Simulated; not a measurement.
# K3CO, mode at Γ of 56.8i cm⁻¹, pattern of space group no. 155: energy from the parent against largest atomic shift, fitted and tested on a withheld row

System: K3CO, mode at Γ of 56.8i cm⁻¹, pattern of space group no. 155, 6 K, 2 C and 2 O in the cell. Cell as run: a = 7.238, b = 7.238, c = 7.238 Å, angles 90.0, 60.0, 60.0°, 10 atoms. From the study “What K3CO (Pm-3m) distorts into”.

Method: DFT PBEsol, scalar-relativistic, plane waves, PAW; PAW set soft_1. Settings shared by all rows: cutoff 420 eV, 6×6×6 k-mesh, Gaussian occupations, smearing width 0.02 eV. Each path keeps the symmetry of its pattern, so a lower phase may lie along a pattern not tried.

Results; the value marked ? is withheld:

```
largest atomic shift (Å)  energy from the parent (meV/atom)
                       0                               0.00
                    0.04                              -0.22
                    0.08                              -0.88
                    0.14                              -2.64
                    0.22                                  ?
                    0.32                             -12.07
                    0.45                             -19.82
                     0.6                             -24.24
```

**Question.** What energy from the parent should the row at largest atomic shift = 0.22 Å hold? Fit a suitable law to the other rows.

**Law.** Measured from the parent, where it is zero, the energy is expanded in even powers of the amplitude, as for a mode whose two signs are alike. In symbols, E = c2 u² + c4 u⁴ + c6 u⁶, with energy from the parent in meV/atom.

**Fit.** Least squares on 6 rows gives c2 = -138.779, c4 = 206.516 and c6 = -22.3744.

```
largest atomic shift (Å)  computed      fit  computed − fit
                    0.04     -0.22   -0.222           0.002
                    0.08     -0.88   -0.880           0.000
                    0.14     -2.64   -2.641           0.001
                    0.32    -12.07  -12.070           0.000
                    0.45    -19.82  -19.820           0.000
                     0.6    -24.24  -24.240           0.000
```

The quadratic term is negative, so the parent is unstable along this mode; the fit's minimum lies at u = 0.597 Å, 24.2 meV/atom down.

**Prediction.** At largest atomic shift = 0.22 Å the law predicts -6.236 meV/atom. The computed value is -6.24 meV/atom, within one unit of its last digit of the prediction. The row lies between fitted rows, so this is an interpolation. The miss is of the size of the rounding of the printed values.

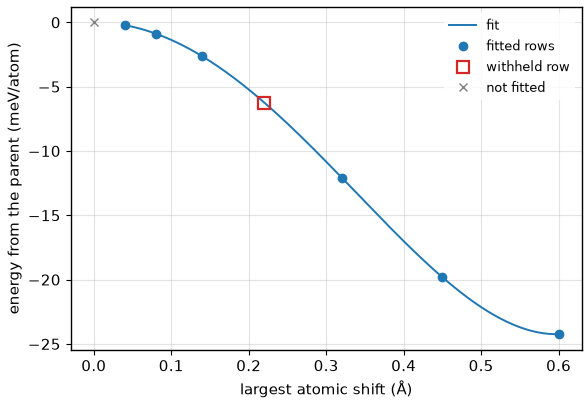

The rows, the fitted law and the withheld row.

Wall times in the study that this comes from, which may hold more runs than are used here (PBEsol, spin-polarised, K3CO, cutoff 420 eV), all on 4 threads of Arm Neoverse V1, shared host:

| run | atoms | k-mesh | runs | wall time |
| --- | --- | --- | --- | --- |
| SCF | 5 | 6×6×6 | 1 | 3.7 s |
| SCF | 10 | 6×6×6 | 17 | 6 to 30 s each |
| SCF | 10 | 6×6×4 | 1 | 14 s |
| SCF | 10 | 4×4×4 | 1 | 4.6 s |
| cell relaxation | 10 | 6×6×6 | 4 | 12 s to 3 min each |
| DFPT phonons and Raman tensors | 10 | 6×6×6 | 1 | 31 min |

[Logs are printed without paths, hosts, clocks, repeated set-up lines and the standing remarks that a program may print on its own settings, such as how far it seeks lower states.]

[Hosts, paths, dates, database ids (printed as entryN), source tags and the programs' standing remarks are cut or masked in the printed files.]
